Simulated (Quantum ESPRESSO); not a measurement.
## E(θ) between the sublattices of VSe

Aim: the energy of VSe as two sets of moments turn from parallel to opposed.

Main program and level: Quantum ESPRESSO 7.5; PBEsol with U = 3.2 eV on V d (ortho-atomic projectors); plane waves with GBRV 1.5 PBEsol potentials, no spin-orbit coupling.

The database entry behind the starting cell is an old determination (1939), so it need not match the best structure at ambient conditions.

## 1. Set-up

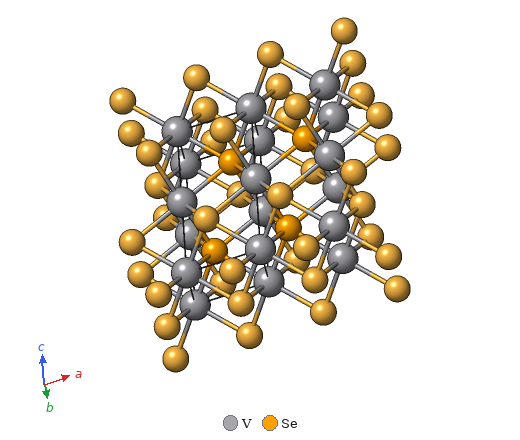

The cell as given, from a free direction (vanadium grey, selenium orange). 2×1×1 cells are drawn. Some periodic images of atoms are drawn too.

The cell comes from the Crystallography Open Database.

## 2. The collinear order that defines the sublattices

Typed as antiferro +-. 

The input, pw.in:

```
&CONTROL
  calculation = 'scf'
  prefix = 'pwscf'
  outdir = './tmp'
  pseudo_dir = './pseudo'
  disk_io = 'nowf'
/
&SYSTEM
  ibrav = 0
  celldm(1) = 8
  nat = 4
  ntyp = 3
  ecutwfc = 34
  ecutrho = 238
  nbnd = 27
  occupations = 'smearing'
  smearing = 'fd'
  degauss = 0.00734986
  nspin = 2
  starting_magnetization(1) = 0.1538
  starting_magnetization(2) = -0.1538
  starting_magnetization(3) = 0
/
&ELECTRONS
  conv_thr = 4d-08
  electron_maxstep = 150
  mixing_beta = 0.3
/
ATOMIC_SPECIES
V1     50.9415 v_pbesol_v1.4.uspp.F.UPF
V2     50.9415 v_pbesol_v1.4.uspp.F.UPF
Se     78.9710 se_pbesol_v1.uspp.F.UPF
CELL_PARAMETERS alat
   0.8461248723012    0.0000000000000    0.0000000000000
  -0.4230624361506    0.7327656341971    0.0000000000000
   0.0000000000000    0.0000000000000    1.4154048673447
ATOMIC_POSITIONS crystal
V1      0.0000000000    0.0000000000    0.0000000000
V2      0.0000000000    0.0000000000    0.5000000000
Se      0.3333333333    0.6666666667    0.2500000000
Se      0.6666666667    0.3333333333    0.7500000000
K_POINTS automatic
4 4 2 0 0 0
HUBBARD {ortho-atomic}
U V1-3d 3.2000
U V2-3d 3.2000
```

The run is started by

```
OMP_NUM_THREADS=1 mpirun -n 4 pw.x -nk 4 -in pw.in > pw.out
```

Log:

```text
Program PWSCF v.7.5 starts

     Message from routine setup:
     using ibrav=0 with symmetry is DISCOURAGED, use correct ibrav instead

     K-points division:     npool     =       4
     Subspace diagonalization in iterative solution of the eigenvalue problem:

     G-vector sticks info
     --------------------
     sticks:   dense  smooth     PW     G-vecs:    dense   smooth      PW
     Sum         745     433    127                27775    12115    1997

     Using Slab Decomposition

     bravais-lattice index     =            0
     lattice parameter (alat)  =       8.0000  a.u.
     unit-cell volume          =     449.3143 (a.u.)^3
     number of atoms/cell      =            4
     number of atomic types    =            3
     number of electrons       =        38.00
     number of Kohn-Sham states=           27
     kinetic-energy cutoff     =      34.0000  Ry
     charge density cutoff     =     238.0000  Ry
     scf convergence threshold =      4.0E-08
     mixing beta               =       0.3000
     number of iterations used =            8  plain     mixing
     Exchange-correlation= SLA  PW   PSX  PSC
                           (   1   4  10   8   0   0   0)
     Hubbard projectors: ortho-atomic
     Hubbard parameters of DFT+U (Dudarev formulation) in eV:
     U(V1-3d) =  3.2000
     U(V2-3d) =  3.2000

     Internal variables: lda_plus_u =T, lda_plus_u_kind = 0

     Internal variables: orbital_resolved =F, hub_pot_fix =F, apply_U = F

     celldm(1)=   8.000000  celldm(2)=   0.000000  celldm(3)=   0.000000
     celldm(4)=   0.000000  celldm(5)=   0.000000  celldm(6)=   0.000000

     crystal axes: (cart. coord. in units of alat)
               a(1) = (   0.846125   0.000000   0.000000 )
               a(2) = (  -0.423062   0.732766   0.000000 )
               a(3) = (   0.000000   0.000000   1.415405 )

     reciprocal axes: (cart. coord. in units 2 pi/alat)
               b(1) = (  1.181859  0.682346 -0.000000 )
               b(2) = (  0.000000  1.364693  0.000000 )
               b(3) = (  0.000000 -0.000000  0.706512 )

     PseudoPot. # 1 for V  read from file:
     v_pbesol_v1.4.uspp.F.UPF
     Pseudo is Ultrasoft + core correction, Zval = 13.0
     Generated by new atomic code, or converted to UPF format
     Using radial grid of  853 points,  6 beta functions with:
                l(1) =   0
                l(2) =   0
                l(3) =   1
                l(4) =   1
                l(5) =   2
                l(6) =   2
     Q(r) pseudized with  8 coefficients,  rinner =    1.100   1.100   1.100
                                                       1.100   1.100

     PseudoPot. # 2 for V  read from file:
     v_pbesol_v1.4.uspp.F.UPF
     Pseudo is Ultrasoft + core correction, Zval = 13.0
     Generated by new atomic code, or converted to UPF format
     Using radial grid of  853 points,  6 beta functions with:
                l(1) =   0
                l(2) =   0
                l(3) =   1
                l(4) =   1
                l(5) =   2
                l(6) =   2
     Q(r) pseudized with  8 coefficients,  rinner =    1.100   1.100   1.100
                                                       1.100   1.100

     PseudoPot. # 3 for Se read from file:
     se_pbesol_v1.uspp.F.UPF
     Pseudo is Ultrasoft + core correction, Zval =  6.0
     Generated by new atomic code, or converted to UPF format
     Using radial grid of  877 points,  6 beta functions with:
                l(1) =   0
                l(2) =   0
                l(3) =   1
                l(4) =   1
                l(5) =   2
                l(6) =   2
     Q(r) pseudized with  8 coefficients,  rinner =    1.300   1.300   1.300
                                                       1.300   1.300

     atomic species   valence    mass     pseudopotential
     V1               13.00    50.94150     V ( 1.00)
     V2               13.00    50.94150     V ( 1.00)
     Se                6.00    78.97100     Se( 1.00)

     Starting magnetic structure
     atomic species   magnetization
     V1              0.154
     V2             -0.154
     Se              0.000

     12 Sym. Ops., with inversion, found

   Cartesian axes

     site n.     atom                  positions (alat units)
         1        V1     tau(   1) = (   0.0000000   0.0000000   0.0000000  )
         2        V2     tau(   2) = (   0.0000000   0.0000000   0.7077024  )
         3        Se     tau(   3) = (  -0.0000000   0.4885104   0.3538512  )
         4        Se     tau(   4) = (   0.4230624   0.2442552   1.0615537  )

     number of k points=     8  Fermi-Dirac smearing, width (Ry)=  0.0073
                       cart. coord. in units 2pi/alat
        k(    1) = (   0.0000000   0.0000000   0.0000000), wk =   0.0312500
        k(    2) = (   0.0000000   0.0000000  -0.3532558), wk =   0.0312500
        k(    3) = (   0.0000000   0.3411732   0.0000000), wk =   0.1875000
        k(    4) = (   0.0000000   0.3411732  -0.3532558), wk =   0.1875000
        k(    5) = (   0.0000000  -0.6823464   0.0000000), wk =   0.0937500
        k(    6) = (   0.0000000  -0.6823464  -0.3532558), wk =   0.0937500
        k(    7) = (   0.2954647   0.5117598   0.0000000), wk =   0.1875000
        k(    8) = (   0.2954647   0.5117598  -0.3532558), wk =   0.1875000

     Dense  grid:    27775 G-vectors     FFT dimensions: (  36,  36,  60)

     Smooth grid:    12115 G-vectors     FFT dimensions: (  25,  25,  45)

     Check: negative core charge=   -0.000003
     Generating pointlists ...
     new r_m :   0.2488 (alat units)  1.9906 (a.u.) for type    1
     new r_m :   0.2488 (alat units)  1.9906 (a.u.) for type    2
     new r_m :   0.2488 (alat units)  1.9906 (a.u.) for type    3

     Initial potential from superposition of free atoms

     starting charge      37.9976, renormalised to      38.0000

     negative rho (up, down):  1.134E-03 1.134E-03

     STARTING HUBBARD OCCUPATIONS:

     =================== HUBBARD OCCUPATIONS ===================
     ------------------------ ATOM    1 ------------------------
     Tr[ns(  1)] (up, down, total) =   3.00000  0.00000  3.00000
     Atomic magnetic moment for atom   1 =   3.00000
     [... lines left out ...]
     ------------------------ ATOM    2 ------------------------
     Tr[ns(  2)] (up, down, total) =   0.00000  3.00000  3.00000
     Atomic magnetic moment for atom   2 =  -3.00000
     [... lines left out ...]
     Number of occupied Hubbard levels =    6.0000

     Atomic wfc used for Hubbard projectors are orthogonalized

     Starting wfcs are   28 randomized atomic wfcs

     Self-consistent Calculation

     iteration #  1     ecut=    34.00 Ry     beta= 0.30
     Davidson diagonalization with overlap
     ethr =  1.00E-02,  avg # of iterations =  3.5

     =================== HUBBARD OCCUPATIONS ===================
     ------------------------ ATOM    1 ------------------------
     Tr[ns(  1)] (up, down, total) =   3.54256  0.54433  4.08689
     Atomic magnetic moment for atom   1 =   2.99823
     [... lines left out ...]
     ------------------------ ATOM    2 ------------------------
     Tr[ns(  2)] (up, down, total) =   0.54428  3.54140  4.08568
     Atomic magnetic moment for atom   2 =  -2.99711
     [... lines left out ...]
     Number of occupied Hubbard levels =    8.1726

     Threshold (ethr) on eigenvalues was too large:
     Diagonalizing with lowered threshold

     Davidson diagonalization with overlap
     ethr =  3.14E-04,  avg # of iterations =  2.3

     negative rho (up, down):  1.097E-03 1.097E-03

     total energy              =    -376.34933530 Ry
     estimated scf accuracy    <       0.11101167 Ry

     total magnetization       =    -0.00 Bohr mag/cell
     absolute magnetization    =     5.95 Bohr mag/cell

     iteration #  2     ecut=    34.00 Ry     beta= 0.30
     Davidson diagonalization with overlap
     ethr =  2.92E-04,  avg # of iterations =  2.0

     negative rho (up, down):  1.107E-03 1.107E-03

     total energy              =    -376.41023675 Ry
     estimated scf accuracy    <       0.05773301 Ry

     total magnetization       =    -0.00 Bohr mag/cell
     absolute magnetization    =     5.79 Bohr mag/cell

     iteration #  3     ecut=    34.00 Ry     beta= 0.30
     Davidson diagonalization with overlap
     ethr =  1.52E-04,  avg # of iterations =  1.4

     negative rho (up, down):  1.402E-03 1.402E-03

     total energy              =    -376.43950051 Ry
     estimated scf accuracy    <       0.03357325 Ry

     total magnetization       =     0.00 Bohr mag/cell
     absolute magnetization    =     5.84 Bohr mag/cell

     [... further iterations left out ...]

     iteration # 10     ecut=    34.00 Ry     beta= 0.30
     Davidson diagonalization with overlap
     ethr =  1.05E-08,  avg # of iterations =  3.7

     negative rho (up, down):  1.388E-03 1.388E-03

     total energy              =    -376.44581033 Ry
     estimated scf accuracy    <       0.00000213 Ry

     total magnetization       =    -0.00 Bohr mag/cell
     absolute magnetization    =     5.91 Bohr mag/cell

     iteration # 11     ecut=    34.00 Ry     beta= 0.30
     Davidson diagonalization with overlap
     ethr =  5.62E-09,  avg # of iterations =  2.0

     negative rho (up, down):  1.389E-03 1.389E-03

     total energy              =    -376.44581135 Ry
     estimated scf accuracy    <       0.00000014 Ry

     total magnetization       =     0.00 Bohr mag/cell
     absolute magnetization    =     5.91 Bohr mag/cell

     iteration # 12     ecut=    34.00 Ry     beta= 0.30
     Davidson diagonalization with overlap
     ethr =  3.77E-10,  avg # of iterations =  3.6

     negative rho (up, down):  1.389E-03 1.389E-03

     total energy              =    -376.44581162 Ry
     estimated scf accuracy    <       0.00000009 Ry

     total magnetization       =    -0.00 Bohr mag/cell
     absolute magnetization    =     5.91 Bohr mag/cell

     iteration # 13     ecut=    34.00 Ry     beta= 0.30
     Davidson diagonalization with overlap
     ethr =  2.43E-10,  avg # of iterations =  2.3

     negative rho (up, down):  1.389E-03 1.389E-03

     Magnetic moment per site  (integrated on atomic sphere of radius R)
     atom   1 (R=0.249)  charge= 11.1538  magn=  2.4364
     atom   2 (R=0.249)  charge= 11.1538  magn= -2.4364
     atom   3 (R=0.249)  charge=  4.0781  magn= -0.0000
     atom   4 (R=0.249)  charge=  4.0781  magn= -0.0000

     End of self-consistent calculation

     =================== HUBBARD OCCUPATIONS ===================
     ------------------------ ATOM    1 ------------------------
     Tr[ns(  1)] (up, down, total) =   3.38940  0.48303  3.87242
     Atomic magnetic moment for atom   1 =   2.90637
     [... lines left out ...]
     ------------------------ ATOM    2 ------------------------
     Tr[ns(  2)] (up, down, total) =   0.48302  3.38939  3.87241
     Atomic magnetic moment for atom   2 =  -2.90637
     [... lines left out ...]
     Number of occupied Hubbard levels =    7.7448

     [... lines left out ...]
     the Fermi energy is    12.7674 ev

!    total energy              =    -376.44581182 Ry
     estimated scf accuracy    <       0.00000001 Ry
     smearing contrib. (-TS)   =      -0.00001068 Ry
     internal energy E=F+TS    =    -376.44580114 Ry

     The total energy is F=E-TS. E is the sum of the following terms:
     one-electron contribution =    -134.62042747 Ry
     hartree contribution      =      84.55312356 Ry
     xc contribution           =     -98.55049193 Ry
     ewald contribution        =    -228.03800416 Ry
     Hubbard energy            =       0.20999886 Ry

     total magnetization       =     0.00 Bohr mag/cell
     absolute magnetization    =     5.91 Bohr mag/cell

     convergence has been achieved in  13 iterations

=------------------------------------------------------------------------------=
   JOB DONE.
=------------------------------------------------------------------------------=
```

Run time: 6.3 s. Hardware: 4 MPI ranks of Arm Neoverse V2, shared host; peak memory 0.36 GiB; 25 s of CPU time.

Spin moment in the atom's sphere by atom:

```
atom  spin moment in the atom's sphere (μB)
  V1                                   2.44
  V2                                  -2.44
 Se3                                   0.00
 Se4                                   0.00
```

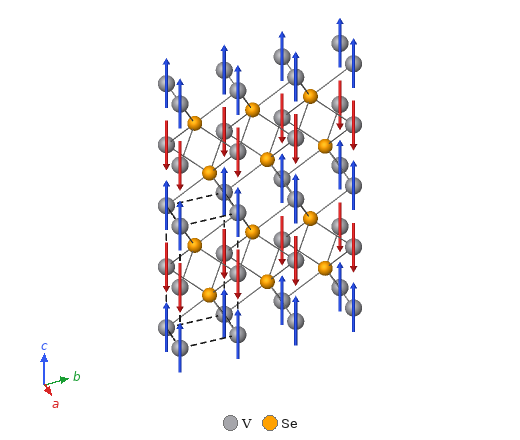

Spin moment in the atom's sphere as arrows, the longest 2.44 μB. Up and down stand for the sign. Arrows give size and sign along the axis of quantisation, drawn up and down the page. The two directions have two colours. Bonds to atoms that aren't drawn are left out. 1×3×2 cells are drawn. Some periodic images of atoms are drawn too.

This step gave:

```
smearing term TS       : 1.45e-4 eV
magnetization          : 0 μB
absolute magnetization : 5.913 μB
final state            : antiferromagnetic
```

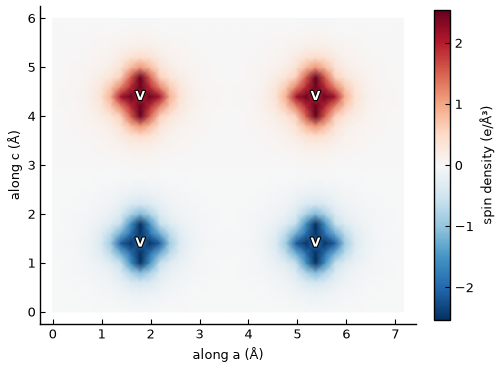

Spin density in the ac plane at fractional y = 0.000, with atoms of V within 0.2 Å of it. The map starts off the cell's origin, so that atoms lie inside it.

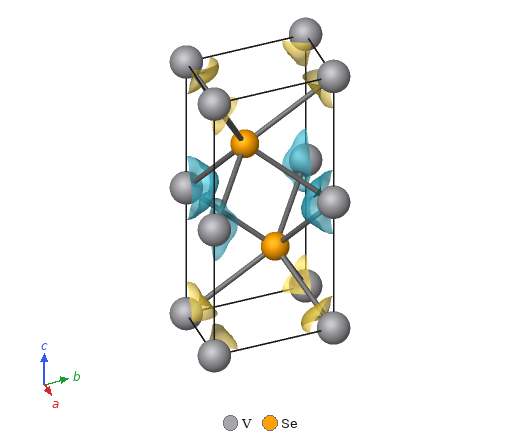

Surfaces of spin density = ±0.55 e/Å³, which hold about 50 % of the integral of its size. The two colours are the two signs. Bonds to atoms that aren't drawn are left out.

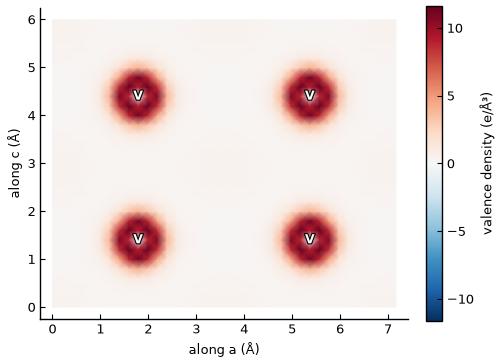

Valence density in the ac plane at fractional y = 0.000, with atoms of V within 0.2 Å of it. It is the smooth field of the valence electrons, not physical close to the nuclei. The map starts off the cell's origin, so that atoms lie inside it.

## 3. The parallel state in the same cell

This run has no penalty. It is needed because the penalty of the later runs acts on every atom: an induced moment is typed with its parallel value times cos(θ/2) along z and its opposed value times sin(θ/2) along x, rounded to 0.01 μB.

The input, pw.in:

```
&CONTROL
  calculation = 'scf'
  prefix = 'pwscf'
  outdir = './tmp'
  pseudo_dir = './pseudo'
  disk_io = 'nowf'
/
&SYSTEM
  ibrav = 0
  celldm(1) = 8
  nat = 4
  ntyp = 2
  ecutwfc = 34
  ecutrho = 238
  nbnd = 29
  occupations = 'smearing'
  smearing = 'fd'
  degauss = 0.00734986
  nspin = 2
  starting_magnetization(1) = 0.1538
  starting_magnetization(2) = 0
/
&ELECTRONS
  conv_thr = 4d-08
  electron_maxstep = 150
  mixing_beta = 0.3
/
ATOMIC_SPECIES
V      50.9415 v_pbesol_v1.4.uspp.F.UPF
Se     78.9710 se_pbesol_v1.uspp.F.UPF
CELL_PARAMETERS alat
   0.8461248723012    0.0000000000000    0.0000000000000
  -0.4230624361506    0.7327656341971    0.0000000000000
   0.0000000000000    0.0000000000000    1.4154048673447
ATOMIC_POSITIONS crystal
V       0.0000000000    0.0000000000    0.0000000000
V       0.0000000000    0.0000000000    0.5000000000
Se      0.3333333333    0.6666666667    0.2500000000
Se      0.6666666667    0.3333333333    0.7500000000
K_POINTS automatic
4 4 2 0 0 0
HUBBARD {ortho-atomic}
U V-3d 3.2000
```

Log:

```text
     [... lines left out ...]
Program PWSCF v.7.5 starts
     [... lines left out ...]
     number of atoms/cell      =            4
     [... lines left out ...]
     number of electrons       =        38.00
     number of Kohn-Sham states=           29
     kinetic-energy cutoff     =      34.0000  Ry
     charge density cutoff     =     238.0000  Ry
     scf convergence threshold =      4.0E-08
     [... lines left out ...]
     24 Sym. Ops., with inversion, found (12 have fractional translation)
     [... lines left out ...]
     number of k points=     8  Fermi-Dirac smearing, width (Ry)=  0.0073
     [... lines left out ...]
     iteration # 15     ecut=    34.00 Ry     beta= 0.30
     [... lines left out ...]
     Magnetic moment per site  (integrated on atomic sphere of radius R)
     atom   1 (R=0.249)  charge= 11.1624  magn=  2.5088
     atom   2 (R=0.249)  charge= 11.1624  magn=  2.5088
     atom   3 (R=0.249)  charge=  4.0821  magn= -0.0409
     atom   4 (R=0.249)  charge=  4.0821  magn= -0.0409
     [... lines left out ...]
     Tr[ns(  1)] (up, down, total) =   3.42961  0.43185  3.86146
     [... lines left out ...]
     Tr[ns(  2)] (up, down, total) =   3.42961  0.43185  3.86146
     [... lines left out ...]
     the Fermi energy is    12.7902 ev
!    total energy              =    -376.42638113 Ry
     estimated scf accuracy    <       0.00000001 Ry
     smearing contrib. (-TS)   =      -0.00036959 Ry
     [... lines left out ...]
     total magnetization       =     5.99 Bohr mag/cell
     absolute magnetization    =     6.21 Bohr mag/cell
     convergence has been achieved in  15 iterations
```

Run time: 6.3 s. Hardware: 4 MPI ranks; peak memory 0.36 GiB; 25 s of CPU time.

Spin moment in the atom's sphere by atom:

```
atom  spin moment in the atom's sphere (μB)
  V1                                   2.51
  V2                                   2.51
 Se3                                  -0.04
 Se4                                  -0.04
```

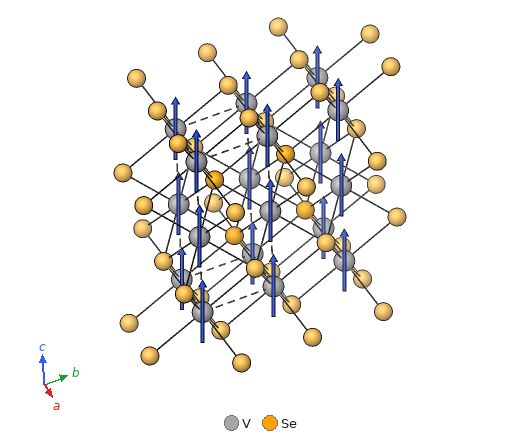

Spin moment in the atom's sphere as arrows, the longest 2.51 μB. Up and down stand for the sign. Arrows give size and sign along the axis of quantisation, drawn up and down the page. 1×2×1 cells are drawn. Some periodic images of atoms are drawn too.

Read from the output:

```
smearing term TS       : 0.005029 eV
magnetization          : 5.993 μB
absolute magnetization : 6.21 μB
final state            : ferromagnetic
```

(Continued in part 2 of 3.)

[Logs and program files are shortened in this print: banners, set-up blocks, solver, clock and traceback lines can be left out without a mark of their own.]

[Logs are printed without paths, hosts, clocks, repeated set-up lines and the standing remarks that a program may print on its own settings, such as how far it seeks lower states.]

[Hosts, paths, dates, database ids (printed as entryN), source tags and the programs' standing remarks are cut or masked in the printed files.]

[Where a cell is said to come from a database of computed structures, the database is the Materials Project.]
